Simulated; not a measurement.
# CH₆BNSi: a short trajectory

What does CH₆BNSi do in its first 30 fs with a Langevin thermostat, with the temperature set to 1000 K?

Program: an electronic-structure code, Gaussian basis. Level of theory: r2SCAN/def2-SVP. These are calculated values, not measurements.

### 1 The relaxed structure

The geometry comes from an earlier relaxation with PBE0-D4 in a triple-zeta def2 set; it is a stationary point, not always the lowest conformer.

10 atoms, charge 0, spin multiplicity 1.

Atoms are counted from 1 here; the program's logs count them from 0.

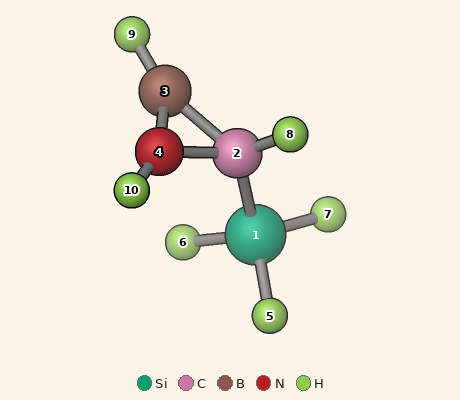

The structure; silicon teal, carbon pink, boron brown, nitrogen red, hydrogen green; atoms are numbered from 1 in the order of the file.

### 2 The run

Input file in.yaml:

```yaml
crystal:
  periodic: [false, false, false]
  atoms:
    - {symbol: Si, position_ang: [-1.120018, 0.712525, -0.532170]}
    - {symbol: C, position_ang: [0.617107, 0.095402, -0.261093]}
    - {symbol: B, position_ang: [1.127533, -0.340565, 1.160578]}
    - {symbol: N, position_ang: [0.832980, -1.280684, 0.253828]}
    - {symbol: H, position_ang: [-1.774962, 0.070749, -1.709310]}
    - {symbol: H, position_ang: [-1.949274, 0.408503, 0.667075]}
    - {symbol: H, position_ang: [-1.105551, 2.183110, -0.761881]}
    - {symbol: H, position_ang: [1.358665, 0.426010, -0.992726]}
    - {symbol: H, position_ang: [1.497711, -0.131805, 2.263739]}
    - {symbol: H, position_ang: [0.598908, -2.194345, -0.085040]}
basis:
  gaussian: {orbitals: def2-SVP}
hamiltonian: {xc: {name: r2SCAN}}
md: {timestep: 1 fs, n_steps: 30, ensemble: nvt_langevin, temperature: 1000, initial_velocities: maxwell_boltzmann, friction: 0.01, seed: 17}
```

On the command line:

```console
> dft run in.yaml --threads 2 --pin off --events-out ev --progress --plain --max-ram 4352MiB
```

Standard output:

```text
Functional definition: r2SCAN
  name "r2SCAN"
  cite "Furness, Kaplan, Ning, Perdew & Sun, J. Phys. Chem. Lett. 11, 8208 (2020) doi:10.1021/acs.jpclett.0c02405"
  cite "Furness, Kaplan, Ning, Perdew & Sun, J. Phys. Chem. Lett. 11, 9248 (2020) doi:10.1021/acs.jpclett.0c03077"
  parent r2scan
  parameter k0 = 0.174
  parameter k1 = 0.065
  parameter a1 = 4.9479
  exchange = r2scan_x(k0 = k0, k1 = k1, a1 = a1)
  correlation = r2scan_c
1028 factors; their error is unknown
mean field evaluation 1: about -11163.4601 eV, gradient 5.2e1 eV
mean field evaluation 2: about -11149.3890 eV, gradient 9.1e1 eV
mean field evaluation 4: about -11169.8588 eV, gradient 6.7e0 eV
mean field evaluation 8: about -11169.8987 eV, gradient 2.8e-1 eV
mean field evaluation 16: about -11169.8989 eV, gradient 1.9e-5 eV
mean field -11169.89885564 eV, -410.4862117154 hartree, gradient 1.9e-5 eV, S^2 0.000000; 0 other end points of the search recorded, 0 dependent functions left out
the calculation of the forces begins
reference -11169.89886644 eV, -410.4862121122 hartree; 19, 19 occupied and 71, 71 virtual orbitals, 1028 factors
md step     0: t =     0.00 fs  T =   900.0 K  F+E_penalty+E_count = -11169.89885564 eV  E_kin = 1.163340 eV  (27 SCF iters)
these checks for a lower state are left out or cut short: starts, cluster_reference, orbital_swaps, neighbouring_geometries, increment
1028 factors; their error is unknown
mean field -11169.78648383 eV, -410.4820821274 hartree, gradient 2.0e-5 eV, S^2 0.000000; 0 other end points of the search recorded, 0 dependent functions left out
the calculation of the forces begins
reference -11169.78649462 eV, -410.4820825240 hartree; 19, 19 occupied and 71, 71 virtual orbitals, 1028 factors
md step     1: t =     1.00 fs  T =   857.5 K  F+E_penalty+E_count = -11169.78648383 eV  E_kin = 1.108425 eV  (29 SCF iters)
these checks for a lower state are left out or cut short: starts, cluster_reference, orbital_swaps, neighbouring_geometries, increment
1028 factors; their error is unknown
mean field -11169.55533253 eV, -410.4735874739 hartree, gradient 2.2e-5 eV, S^2 0.000000; 0 other end points of the search recorded, 0 dependent functions left out
the calculation of the forces begins
reference -11169.55534334 eV, -410.4735878714 hartree; 19, 19 occupied and 71, 71 virtual orbitals, 1028 factors
md step     2: t =     2.00 fs  T =   668.8 K  F+E_penalty+E_count = -11169.55533253 eV  E_kin = 0.864489 eV  (30 SCF iters)
[... from here on, the SCF cycles and remarks between the steps are left out ...]
md step     3: t =     3.00 fs  T =   504.7 K  F+E_penalty+E_count = -11169.35769051 eV  E_kin = 0.652348 eV  (30 SCF iters)
md step     4: t =     4.00 fs  T =   444.4 K  F+E_penalty+E_count = -11169.28078760 eV  E_kin = 0.574385 eV  (30 SCF iters)
md step     5: t =     5.00 fs  T =   483.5 K  F+E_penalty+E_count = -11169.29421403 eV  E_kin = 0.625019 eV  (31 SCF iters)
md step     6: t =     6.00 fs  T =   457.7 K  F+E_penalty+E_count = -11169.31474706 eV  E_kin = 0.591645 eV  (32 SCF iters)
md step     7: t =     7.00 fs  T =   467.1 K  F+E_penalty+E_count = -11169.30570319 eV  E_kin = 0.603741 eV  (32 SCF iters)
md step     8: t =     8.00 fs  T =   392.4 K  F+E_penalty+E_count = -11169.24326981 eV  E_kin = 0.507203 eV  (32 SCF iters)
md step     9: t =     9.00 fs  T =   306.4 K  F+E_penalty+E_count = -11169.15111746 eV  E_kin = 0.395991 eV  (31 SCF iters)
md step    10: t =    10.00 fs  T =   253.9 K  F+E_penalty+E_count = -11169.07590882 eV  E_kin = 0.328142 eV  (32 SCF iters)
md step    11: t =    11.00 fs  T =   264.9 K  F+E_penalty+E_count = -11169.07602052 eV  E_kin = 0.342456 eV  (33 SCF iters)
md step    12: t =    12.00 fs  T =   334.5 K  F+E_penalty+E_count = -11169.17249030 eV  E_kin = 0.432361 eV  (32 SCF iters)
md step    13: t =    13.00 fs  T =   449.2 K  F+E_penalty+E_count = -11169.34198407 eV  E_kin = 0.580672 eV  (30 SCF iters)
md step    14: t =    14.00 fs  T =   560.9 K  F+E_penalty+E_count = -11169.51643802 eV  E_kin = 0.725080 eV  (31 SCF iters)
md step    15: t =    15.00 fs  T =   683.8 K  F+E_penalty+E_count = -11169.63923568 eV  E_kin = 0.883942 eV  (31 SCF iters)
md step    16: t =    16.00 fs  T =   729.5 K  F+E_penalty+E_count = -11169.65625018 eV  E_kin = 0.942980 eV  (30 SCF iters)
md step    17: t =    17.00 fs  T =   704.4 K  F+E_penalty+E_count = -11169.56770092 eV  E_kin = 0.910563 eV  (28 SCF iters)
md step    18: t =    18.00 fs  T =   630.9 K  F+E_penalty+E_count = -11169.48168891 eV  E_kin = 0.815476 eV  (31 SCF iters)
md step    19: t =    19.00 fs  T =   598.7 K  F+E_penalty+E_count = -11169.51462243 eV  E_kin = 0.773833 eV  (30 SCF iters)
md step    20: t =    20.00 fs  T =   709.8 K  F+E_penalty+E_count = -11169.58723230 eV  E_kin = 0.917430 eV  (30 SCF iters)
md step    21: t =    21.00 fs  T =   632.1 K  F+E_penalty+E_count = -11169.54658466 eV  E_kin = 0.817054 eV  (30 SCF iters)
md step    22: t =    22.00 fs  T =   554.2 K  F+E_penalty+E_count = -11169.41091123 eV  E_kin = 0.716413 eV  (30 SCF iters)
md step    23: t =    23.00 fs  T =   460.4 K  F+E_penalty+E_count = -11169.32393710 eV  E_kin = 0.595069 eV  (30 SCF iters)
md step    24: t =    24.00 fs  T =   515.8 K  F+E_penalty+E_count = -11169.37836151 eV  E_kin = 0.666732 eV  (30 SCF iters)
md step    25: t =    25.00 fs  T =   517.1 K  F+E_penalty+E_count = -11169.39418921 eV  E_kin = 0.668418 eV  (31 SCF iters)
md step    26: t =    26.00 fs  T =   471.3 K  F+E_penalty+E_count = -11169.24970371 eV  E_kin = 0.609151 eV  (31 SCF iters)
md step    27: t =    27.00 fs  T =   423.7 K  F+E_penalty+E_count = -11169.11657497 eV  E_kin = 0.547675 eV  (31 SCF iters)
md step    28: t =    28.00 fs  T =   480.2 K  F+E_penalty+E_count = -11169.15142277 eV  E_kin = 0.620738 eV  (30 SCF iters)
md step    29: t =    29.00 fs  T =   596.2 K  F+E_penalty+E_count = -11169.22277520 eV  E_kin = 0.770671 eV  (31 SCF iters)
these checks for a lower state are left out or cut short: starts, cluster_reference, orbital_swaps, neighbouring_geometries, increment
1028 factors; their error is unknown
mean field -11169.22409827 eV, -410.4614148394 hartree, gradient 2.3e-5 eV, S^2 0.000000; 0 other end points of the search recorded, 0 dependent functions left out
the calculation of the forces begins
reference -11169.22410897 eV, -410.4614152325 hartree; 19, 19 occupied and 71, 71 virtual orbitals, 1028 factors
1028 factors; their error is unknown
mean field evaluation 256: about -11169.2241 eV, gradient 1.4e-2 eV
mean field -11169.22409827 eV, -410.4614148394 hartree, gradient 3.5e-5 eV, S^2 0.000000; 1 other end points of the search recorded, 0 dependent functions left out
the calculation of the forces begins
reference -11169.22410897 eV, -410.4614152325 hartree; 19, 19 occupied and 71, 71 virtual orbitals, 1028 factors
md step    30: t =    30.00 fs  T =   589.4 K  F+E_penalty+E_count = -11169.22409827 eV  E_kin = 0.761911 eV  (28 SCF iters)
Total energy: -11169.22410897 eV, -410.4614152325 hartree
Atom 0 at    -1.158588     0.801470    -0.487175 Å, force     2.337240    -1.444062    -0.065319 eV/Å
Atom 1 at     0.552108    -0.085463    -0.386710 Å, force     0.370505     0.222183    -0.020050 eV/Å
Atom 2 at     1.171265    -0.171295     1.050146 Å, force     1.540939     0.228253     2.156130 eV/Å
Atom 3 at     0.759076    -1.318887     0.466086 Å, force    -1.052235    -1.834639    -1.120542 eV/Å
Atom 4 at    -1.799315     0.217099    -1.646167 Å, force    -0.925514     0.073891    -0.729034 eV/Å
Atom 5 at    -1.724975     0.296008     0.764876 Å, force    -0.652540     0.334986     0.472302 eV/Å
Atom 6 at    -0.749723     2.204649    -0.621871 Å, force    -0.457758     0.586017     0.041358 eV/Å
Atom 7 at     1.307231    -0.042476    -1.218509 Å, force    -0.626966     0.299857     0.267433 eV/Å
Atom 8 at     1.779981     0.271339     2.145064 Å, force    -1.156840    -0.697429    -1.958362 eV/Å
Atom 9 at     0.515938    -2.331521     0.200721 Å, force     0.623169     2.230944     0.956085 eV/Å
Dipole moment:    -0.097029    -0.191477    -0.105627 e Å
```

Wall time 74 s (2 threads of Arm Neoverse V2, shared host).

### 3 The trajectory

Every 2 steps, with energies from the start:

| time (fs) | T (K) | potential (meV) | Si1–H7 (Å) |
| --- | --- | --- | --- |
| 0.0 | 900 | 0.0 | 1.488 |
| 2.0 | 669 | 343.5 | 1.598 |
| 4.0 | 444 | 618.1 | 1.642 |
| 6.0 | 458 | 584.1 | 1.608 |
| 8.0 | 392 | 655.6 | 1.524 |
| 10.0 | 254 | 822.9 | 1.433 |
| 12.0 | 334 | 726.4 | 1.394 |
| 14.0 | 561 | 382.4 | 1.431 |
| 16.0 | 730 | 242.6 | 1.520 |
| 18.0 | 631 | 417.2 | 1.606 |
| 20.0 | 710 | 311.6 | 1.634 |
| 22.0 | 554 | 487.9 | 1.592 |
| 24.0 | 516 | 520.5 | 1.493 |
| 26.0 | 471 | 649.2 | 1.401 |
| 28.0 | 480 | 747.4 | 1.377 |
| 30.0 | 589 | 674.8 | 1.468 |

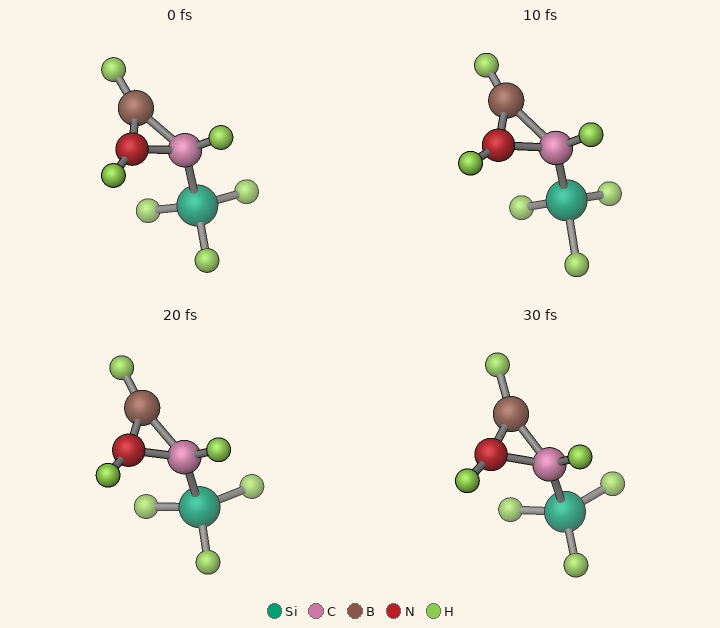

Four frames; sticks are those of the first frame.

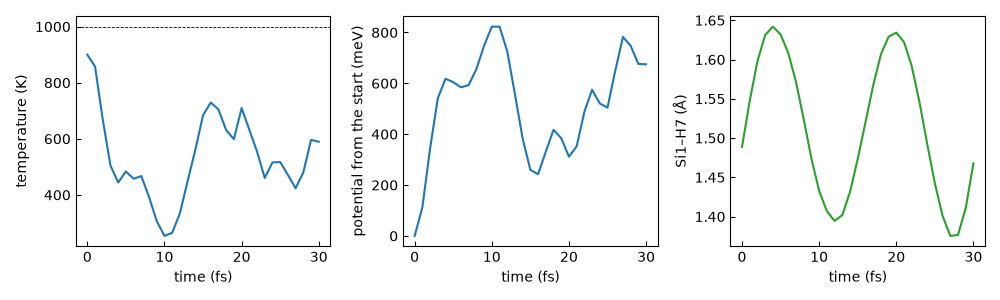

Temperature (the set value dashed), potential energy and the bond that swings most.

Positions (Å) and forces (eV/Å) at 30.0 fs:

```xyz
10

Si   -1.159    0.801   -0.487    2.337   -1.444   -0.065
C     0.552   -0.085   -0.387    0.371    0.222   -0.020
B     1.171   -0.171    1.050    1.541    0.228    2.156
N     0.759   -1.319    0.466   -1.052   -1.835   -1.121
H    -1.799    0.217   -1.646   -0.926    0.074   -0.729
H    -1.725    0.296    0.765   -0.653    0.335    0.472
H    -0.750    2.205   -0.622   -0.458    0.586    0.041
H     1.307   -0.042   -1.219   -0.627    0.300    0.267
H     1.780    0.271    2.145   -1.157   -0.697   -1.958
H     0.516   -2.332    0.201    0.623    2.231    0.956
```

### 4 What came out

```
                         quantity                          value
                           length             30 steps of 1.0 fs
temperature, first and last frame                     900, 589 K
         temperature, second half  mean 581 K, from 424 to 730 K
           swing of the potential                        823 meV
                  range of Si1–H7               1.375 to 1.642 Å
```

From 900 K at the start the temperature swings between 254 and 900 K: with 10 atoms it has no steady value yet; starting near a minimum, about half of the kinetic energy flows into the potential. Si1–H7 swings most, by 0.27 Å; no bond breaks. A run of 30 fs gives no averages.
